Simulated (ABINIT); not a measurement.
# Geometry relaxation, with input and output: NbW (part 1 of 3)

The run: geometry relaxation of NbW (Cmmm, 2 atoms in the cell). Method and program: Kohn-Sham DFT of a periodic cell, r2SCAN, JTH PAW PBE v2.0, no spin polarisation (ABINIT 10.8.3).

The structure derives from a Materials Project entry.

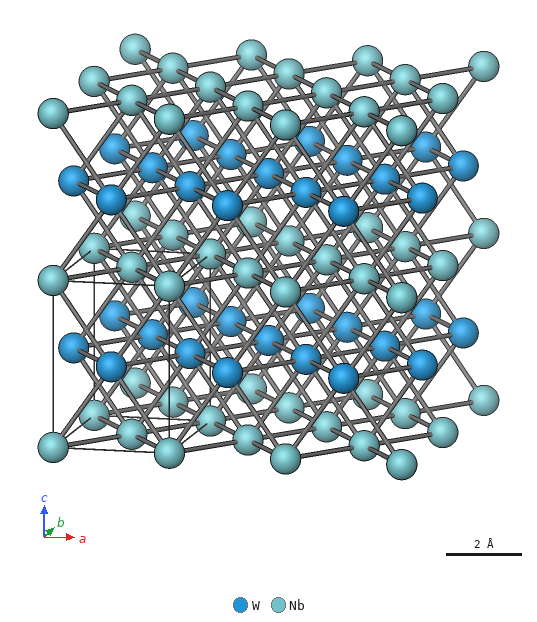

The starting structure (ball-and-stick view of the cell 2 times as large as that of the calculation, set on its symmetry axes, repeated 3 × 2 × 2, seen slightly off an axis). An atom can appear more than once, as a periodic image. Near neighbours in the periodic cell (some may lie outside the picture): W has 4 Nb at 2.81 Å and 4 W at 2.79 Å; Nb has 4 Nb at 2.79 Å and 4 W at 2.81 Å.

Input:
```
pp_dirpath "./"
pseudos "W.GGA_PBE-JTH.xml, Nb.GGA_PBE-JTH.xml"

acell 3*1.0
rprim
     3.0564983085    -4.2965320735     0.0000000000
     3.0564983085     4.2965320735     0.0000000000
     0.0000000000     0.0000000000     8.6898955001
ntypat 2
znucl 74 41
natom 2
typat 1 2
xred
     0.5000000000     0.5000000000     0.5000000000
     0.0000000000     0.0000000000     0.0000000000
chkprim 0
chksymtnons 0
tolsym 1.0e-6

ecut 19.0
pawecutdg 38.0

kptopt 1
ngkpt 10 10 6
nshiftk 1
shiftk 0.0 0.0 0.0

ixc -497498
usekden 1
pawxcdev 0

nband 18
occopt 3
tsmear 0.05 eV

nstep 100
tolvrs 1.0e-7

iomode 3
prtwf 0
prtden 0
prteig 0
prtebands 0

ionmov 2
ntime 60
tolmxf 0.0002
optcell 2
dilatmx 1.08
ecutsm 0.5
```

Hardware: 4 threads of Arm Neoverse V2, 24 GiB of memory available, shared host.

Launched with:
```bash
mpirun --bind-to none -np 4 abinit run.abi > log 2>&1
```

What the program printed:
```
.Version 10.8.3 of ABINIT
 Symmetries : space group Cm m m (# 65); Bravais oC (1-face-center ortho.)
================================================================================
 Values of the parameters that define the memory need of the present run
     intxc =       0    ionmov =       2      iscf =      17    lmnmax =      18
     lnmax =       6     mgfft =      40  mpssoang =       3    mqgrid =    3001
     natom =       2  nloc_mem =       2    nspden =       1   nspinor =       1
    nsppol =       1      nsym =       8    n1xccc =       1    ntypat =       2
    occopt =       3   xclevel =       2
       mpw =        1156          nfft =       23040          nkpt =         124
Pmy_natom=         1
 PAW method is used; the additional fine FFT grid is defined by:
   mgfftf=        54    nfftf =     55296
================================================================================
================================================================================

--------------------------------------------------------------------------------
------------- Echo of variables that govern the present computation ------------
--------------------------------------------------------------------------------
 -outvars: echo values of preprocessed input variables --------
            acell      1.0000000000E+00  1.0000000000E+00  1.0000000000E+00 Bohr
              amu      1.83850000E+02  9.29063800E+01
          chkprim           0
      chksymtnons           0
          dilatmx      1.08000000E+00
             ecut      1.90000000E+01 Hartree
           ecutsm      5.00000000E-01 Hartree
           ionmov           2
                       outvar_i_n : Printing only first  50 k-points.
              ixc     -497498
                       outvar_i_n : Printing only first  50 k-points.
         kptrlatt       10    0    0      0   10    0      0    0    6
          kptrlen      5.21393730E+01
            natom           2
            nband          18
            ngfft          24      24      40
          ngfftdg          32      32      54
             nkpt         124
            nstep         100
             nsym           8
            ntime          60
           ntypat           2
                       prtocc : prtvol=0, do not print more k-points.
           occopt           3
          optcell           2
        pawecutdg      3.80000000E+01 Hartree
         pawxcdev           0
           prtden           0
        prtebands           0
           prteig           0
          prtkden           1
            prtwf           0
            rprim      3.0564983085E+00 -4.2965320735E+00  0.0000000000E+00
                       3.0564983085E+00  4.2965320735E+00  0.0000000000E+00
                       0.0000000000E+00  0.0000000000E+00  8.6898955001E+00
          spgroup          65
           tolmxf      2.00000000E-04
           tolsym      1.00000000E-06
           tolvrs      1.00000000E-07
           tsmear      1.83746611E-03 Hartree
            typat      1  2
          usekden           1
           useylm           1
                       outvars : Printing only first  50 k-points.
           xangst      1.6174292489E+00  0.0000000000E+00  2.2992473303E+00
                       0.0000000000E+00  0.0000000000E+00  0.0000000000E+00
            xcart      3.0564983085E+00  0.0000000000E+00  4.3449477501E+00
                       0.0000000000E+00  0.0000000000E+00  0.0000000000E+00
             xred      5.0000000000E-01  5.0000000000E-01  5.0000000000E-01
                       0.0000000000E+00  0.0000000000E+00  0.0000000000E+00
            znucl       74.00000   41.00000

================================================================================

 chkinp: Checking input parameters for consistency.

================================================================================
== DATASET  1 ==================================================================

--- !DatasetInfo
iteration_state: {dtset: 1, }
dimensions: {natom: 2, nkpt: 124, mband: 18, nsppol: 1, nspinor: 1, nspden: 1, mpw: 1156, }
cutoff_energies: {ecut:  19.0, pawecutdg:  38.0, }
electrons: {nelect:   2.70000000E+01, charge:   0.00000000E+00, occopt:   3.00000000E+00, tsmear:   1.83746611E-03, }
meta: {optdriver: 0, ionmov: 2, optcell: 2, iscf: 17, paral_kgb: 0, }
...

 Real(R)+Recip(G) space primitive vectors, cartesian coordinates (Bohr,Bohr^-1):
 R(1)=  3.0564983 -4.2965321  0.0000000  G(1)=  0.1635859 -0.1163729  0.0000000
 R(2)=  3.0564983  4.2965321  0.0000000  G(2)=  0.1635859  0.1163729  0.0000000
 R(3)=  0.0000000  0.0000000  8.6898955  G(3)=  0.0000000  0.0000000  0.1150762
 Unit cell volume ucvol=  2.2823738E+02 bohr^3
 Angles (23,13,12)=  9.00000000E+01  9.00000000E+01  1.09144873E+02 degrees

 Coarse grid specifications (used for wave-functions):

 getcut: wavevector=  0.0000  0.0000  0.0000  ngfft=  24  24  40
         ecut(hartree)=     22.162   => boxcut(ratio)=   2.14789

 Fine grid specifications (used for densities):

 getcut: wavevector=  0.0000  0.0000  0.0000  ngfft=  32  32  54
         ecut(hartree)=     44.323   => boxcut(ratio)=   2.02529

--- Pseudopotential description ------------------------------------------------
- pspini: atom type   1  psp file is ./W.GGA_PBE-JTH.xml
 Pseudopotential format is: paw10
 basis_size (lnmax)=  6 (lmn_size= 18), orbitals=   0   0   1   1   2   2
 Spheres core radius: rc_sph= 2.41188978
 Shapefunction is BESSEL type: shapef(r,l)=aa(1,l)*jl(q(1,l)*r)+aa(2,l)*jl(q(2,l)*r)
 Radius for shape functions =  2.10354610
 Compensation charge density is not taken into account in XC energy/potential

- pspini: atom type   2  psp file is ./Nb.GGA_PBE-JTH.xml
 Pseudopotential format is: paw10
 basis_size (lnmax)=  6 (lmn_size= 18), orbitals=   0   0   1   1   2   2
 Spheres core radius: rc_sph= 2.22094190
 Shapefunction is BESSEL type: shapef(r,l)=aa(1,l)*jl(q(1,l)*r)+aa(2,l)*jl(q(2,l)*r)
 Radius for shape functions =  1.90969629
 Compensation charge density is not taken into account in XC energy/potential

   1.69376780E+03                                ecore*ucvol(ha*bohr**3)
--------------------------------------------------------------------------------

================================================================================

=== [ionmov= 2] Broyden-Fletcher-Goldfarb-Shanno method (forces)
================================================================================

--- Iteration: ( 1/60) Internal Cycle: (1/1)
--------------------------------------------------------------------------------

---SELF-CONSISTENT-FIELD CONVERGENCE--------------------------------------------

--- !BeginCycle
iteration_state: {dtset: 1, itime: 1, icycle: 1, }
solver: {iscf: 17, nstep: 100, nline: 4, wfoptalg: 10, }
tolerances: {tolvrs: 1.00E-07, }
...

     iter   Etot(hartree)      deltaE(h)  residm     nres2
 ETOT  1  -66.581203014820    -6.658E+01 1.183E+01 7.755E+00
 ETOT  2  -69.910378335076    -3.329E+00 6.467E-02 6.336E+00
 ETOT  3  -69.926705583784    -1.633E-02 5.286E-02 1.328E+00
 ETOT  4  -69.925747328646     9.583E-04 2.895E-02 7.078E-01
 ETOT  5  -69.924488884624     1.258E-03 9.163E-03 5.246E-02
 ETOT  6  -69.924623172006    -1.343E-04 3.659E-03 1.202E-02
 ETOT  7  -69.924615072394     8.100E-06 3.968E-03 1.746E-03
 ETOT  8  -69.924615920148    -8.478E-07 1.800E-03 2.875E-04
 ETOT  9  -69.924615853374     6.677E-08 2.846E-03 1.580E-05
 ETOT 10  -69.924615883091    -2.972E-08 1.666E-03 1.746E-06
 ETOT 11  -69.924615880762     2.329E-09 1.704E-03 3.779E-08

 At SCF step   11       nres2   =  3.78E-08 < tolvrs=  1.00E-07 =>converged.

Result for kinetic energy density :

--------------------------------------------------------------------------------
 Total kinetic energy density [Ha/Bohr^3]
)     Maximum=    1.2612E+00  at reduced coord.    0.0000    0.0000    0.0000
)     Minimum=    1.0783E-02  at reduced coord.    0.6250    0.3750    0.1296
   Integrated=    1.9963E+01
--------------------------------------------------------------------------------

 Cartesian components of stress tensor (hartree/bohr^3)
  sigma(1 1)=  7.00386997E-05  sigma(3 2)=  0.00000000E+00
  sigma(2 2)=  6.12153266E-05  sigma(3 1)=  0.00000000E+00
  sigma(3 3)=  5.56996329E-05  sigma(2 1)=  0.00000000E+00

--- !ResultsGS
iteration_state: {dtset: 1, itime: 1, icycle: 1, }
comment   : Summary of ground state results
lattice_vectors:
- [  3.0564983,  -4.2965321,   0.0000000, ]
- [  3.0564983,   4.2965321,   0.0000000, ]
- [  0.0000000,   0.0000000,   8.6898955, ]
lattice_lengths: [   5.27280,    5.27280,    8.68990, ]
lattice_angles: [ 90.000,  90.000, 109.145, ] # degrees, (23, 13, 12)
lattice_volume:   2.2823738E+02
convergence: {deltae:  2.329E-09, res2:  3.779E-08, residm:  1.704E-03, diffor: null, }
etotal    :  -6.99246159E+01
entropy   :   0.00000000E+00
fermie    :   4.24131771E-01
cartesian_stress_tensor: # hartree/bohr^3
- [  7.00386997E-05,   0.00000000E+00,   0.00000000E+00, ]
- [  0.00000000E+00,   6.12153266E-05,   0.00000000E+00, ]
- [  0.00000000E+00,   0.00000000E+00,   5.56996329E-05, ]
pressure_GPa:  -1.8335E+00
xred      :
- [  5.0000E-01,   5.0000E-01,   5.0000E-01,  W]
- [  0.0000E+00,   0.0000E+00,   0.0000E+00, Nb]
cartesian_forces: # hartree/bohr
- [ -0.00000000E+00,  -0.00000000E+00,  -0.00000000E+00, ]
- [ -0.00000000E+00,  -0.00000000E+00,  -0.00000000E+00, ]
force_length_stats: {min:   0.00000000E+00, max:   0.00000000E+00, mean:   0.00000000E+00, }
...

 Integrated electronic density in atomic spheres:
 ------------------------------------------------
 Atom  Sphere_radius  Integrated_density
    1        2.41189         11.67633773
    2        2.22094         10.20553945

---OUTPUT-----------------------------------------------------------------------

 Cartesian coordinates (xcart) [bohr]
  3.05649830850000E+00  0.00000000000000E+00  4.34494775005000E+00
  0.00000000000000E+00  0.00000000000000E+00  0.00000000000000E+00
 Reduced coordinates (xred)
  5.00000000000000E-01  5.00000000000000E-01  5.00000000000000E-01
  0.00000000000000E+00  0.00000000000000E+00  0.00000000000000E+00
 Cartesian forces (fcart) [Ha/bohr]; max,rms= 0.00000E+00 0.00000E+00 (free atoms)
 -0.00000000000000E+00 -0.00000000000000E+00 -0.00000000000000E+00
 -0.00000000000000E+00 -0.00000000000000E+00 -0.00000000000000E+00
 Gradient of E wrt nuclear positions in reduced coordinates (gred)
 -0.00000000000000E+00  0.00000000000000E+00  0.00000000000000E+00
 -0.00000000000000E+00  0.00000000000000E+00  0.00000000000000E+00
 Scale of Primitive Cell (acell) [bohr]
  1.00000000000000E+00  1.00000000000000E+00  1.00000000000000E+00
 Real space primitive translations (rprimd) [bohr]
  3.05649830850000E+00 -4.29653207350000E+00  0.00000000000000E+00
  3.05649830850000E+00  4.29653207350000E+00  0.00000000000000E+00
  0.00000000000000E+00  0.00000000000000E+00  8.68989550010000E+00
 Unitary Cell Volume (ucvol) [Bohr^3]=  2.28237376944831E+02
 Angles (23,13,12)= [degrees]
  9.00000000000000E+01  9.00000000000000E+01  1.09144873247525E+02
 Lengths [Bohr]
  5.27279525190174E+00  5.27279525190174E+00  8.68989550010000E+00
 Stress tensor in cartesian coordinates (strten) [Ha/bohr^3]
  7.00386997104646E-05  0.00000000000000E+00  0.00000000000000E+00
  0.00000000000000E+00  6.12153266268262E-05  0.00000000000000E+00
  0.00000000000000E+00  0.00000000000000E+00  5.56996329005993E-05
 Total energy (etotal) [Ha]= -6.99246158807624E+01

--- Iteration: ( 2/60) Internal Cycle: (1/1)
--------------------------------------------------------------------------------

---SELF-CONSISTENT-FIELD CONVERGENCE--------------------------------------------

--- !BeginCycle
iteration_state: {dtset: 1, itime: 2, icycle: 1, }
solver: {iscf: 17, nstep: 100, nline: 4, wfoptalg: 10, }
tolerances: {tolvrs: 1.00E-07, }
...

     iter   Etot(hartree)      deltaE(h)  residm     nres2
 ETOT  1  -69.924874186008    -6.992E+01 2.296E+01 8.720E-02
 ETOT  2  -69.924664353408     2.098E-04 1.896E+00 8.158E-03
 ETOT  3  -69.924682006267    -1.765E-05 9.388E+00 8.367E-03
 ETOT  4  -69.924659634699     2.237E-05 6.556E-02 2.438E-04
 ETOT  5  -69.924663014468    -3.380E-06 1.662E-01 2.202E-05
 ETOT  6  -69.924662927634     8.683E-08 1.241E-03 3.561E-06
 ETOT  7  -69.924662939925    -1.229E-08 2.587E-03 1.685E-07
 ETOT  8  -69.924662940469    -5.438E-10 1.194E-04 3.928E-08

 At SCF step    8       nres2   =  3.93E-08 < tolvrs=  1.00E-07 =>converged.

Result for kinetic energy density :

--------------------------------------------------------------------------------
 Total kinetic energy density [Ha/Bohr^3]
)     Maximum=    1.2610E+00  at reduced coord.    0.0000    0.0000    0.0000
)     Minimum=    1.0940E-02  at reduced coord.    0.6250    0.3750    0.1296
   Integrated=    1.9981E+01
--------------------------------------------------------------------------------

 Cartesian components of stress tensor (hartree/bohr^3)
  sigma(1 1)=  2.44115802E-05  sigma(3 2)=  0.00000000E+00
  sigma(2 2)=  1.58004930E-05  sigma(3 1)=  0.00000000E+00
  sigma(3 3)=  1.15358067E-05  sigma(2 1)=  0.00000000E+00

--- !ResultsGS
iteration_state: {dtset: 1, itime: 2, icycle: 1, }
comment   : Summary of ground state results
lattice_vectors:
- [  3.0500761,  -4.2886417,   0.0000000, ]
- [  3.0500761,   4.2886417,   0.0000000, ]
- [  0.0000000,   0.0000000,   8.6753748, ]
lattice_lengths: [   5.26264,    5.26264,    8.67537, ]
lattice_angles: [ 90.000,  90.000, 109.159, ] # degrees, (23, 13, 12)
lattice_volume:   2.2695966E+02
convergence: {deltae: -5.438E-10, res2:  3.928E-08, residm:  1.194E-04, diffor: null, }
etotal    :  -6.99246629E+01
entropy   :   0.00000000E+00
fermie    :   4.27253260E-01
cartesian_stress_tensor: # hartree/bohr^3
- [  2.44115802E-05,   0.00000000E+00,   0.00000000E+00, ]
- [  0.00000000E+00,   1.58004930E-05,   0.00000000E+00, ]
- [  0.00000000E+00,   0.00000000E+00,   1.15358067E-05, ]
pressure_GPa:  -5.0749E-01
xred      :
- [  5.0000E-01,   5.0000E-01,   5.0000E-01,  W]
- [  0.0000E+00,   0.0000E+00,   0.0000E+00, Nb]
cartesian_forces: # hartree/bohr
- [ -0.00000000E+00,  -0.00000000E+00,  -0.00000000E+00, ]
- [ -0.00000000E+00,  -0.00000000E+00,  -0.00000000E+00, ]
force_length_stats: {min:   0.00000000E+00, max:   0.00000000E+00, mean:   0.00000000E+00, }
...

 Integrated electronic density in atomic spheres:
 ------------------------------------------------
 Atom  Sphere_radius  Integrated_density
    1        2.41189         11.68428795
    2        2.22094         10.21304064

---OUTPUT-----------------------------------------------------------------------

 Cartesian coordinates (xcart) [bohr]
  3.05007611348416E+00  0.00000000000000E+00  4.33768739021050E+00
  0.00000000000000E+00  0.00000000000000E+00  0.00000000000000E+00
 Reduced coordinates (xred)
  5.00000000000000E-01  5.00000000000000E-01  5.00000000000000E-01
  0.00000000000000E+00  0.00000000000000E+00  0.00000000000000E+00
 Cartesian forces (fcart) [Ha/bohr]; max,rms= 0.00000E+00 0.00000E+00 (free atoms)
 -0.00000000000000E+00 -0.00000000000000E+00 -0.00000000000000E+00
 -0.00000000000000E+00 -0.00000000000000E+00 -0.00000000000000E+00
 Gradient of E wrt nuclear positions in reduced coordinates (gred)
 -0.00000000000000E+00  0.00000000000000E+00  0.00000000000000E+00
 -0.00000000000000E+00  0.00000000000000E+00  0.00000000000000E+00
 Scale of Primitive Cell (acell) [bohr]
  5.26264302698222E+00  5.26264302698222E+00  8.67537478042100E+00
 Real space primitive translations (rprimd) [bohr]
  3.05007611348416E+00 -4.28864166507274E+00  0.00000000000000E+00
  3.05007611348416E+00  4.28864166507274E+00  0.00000000000000E+00
  0.00000000000000E+00  0.00000000000000E+00  8.67537478042100E+00
 Unitary Cell Volume (ucvol) [Bohr^3]=  2.26959663526648E+02
 Angles (23,13,12)= [degrees]
  9.00000000000000E+01  9.00000000000000E+01  1.09159228337709E+02
 Lengths [Bohr]
  5.26264302698222E+00  5.26264302698222E+00  8.67537478042100E+00
 Stress tensor in cartesian coordinates (strten) [Ha/bohr^3]
  2.44115801788375E-05  0.00000000000000E+00  0.00000000000000E+00
  0.00000000000000E+00  1.58004930387937E-05  0.00000000000000E+00
  0.00000000000000E+00  0.00000000000000E+00  1.15358066783006E-05
 Total energy (etotal) [Ha]= -6.99246629404691E+01

 Difference of energy with previous step (new-old):
           Absolute (Ha)=-4.70597E-05
           Relative     =-6.73006E-07

--- Iteration: ( 3/60) Internal Cycle: (1/1)
```

Timing: the r2SCAN cell relaxation behind this (2 atoms in its input) took 3.2 min of wall time on 4 MPI ranks of Arm Neoverse V2. The machine was shared with other jobs.
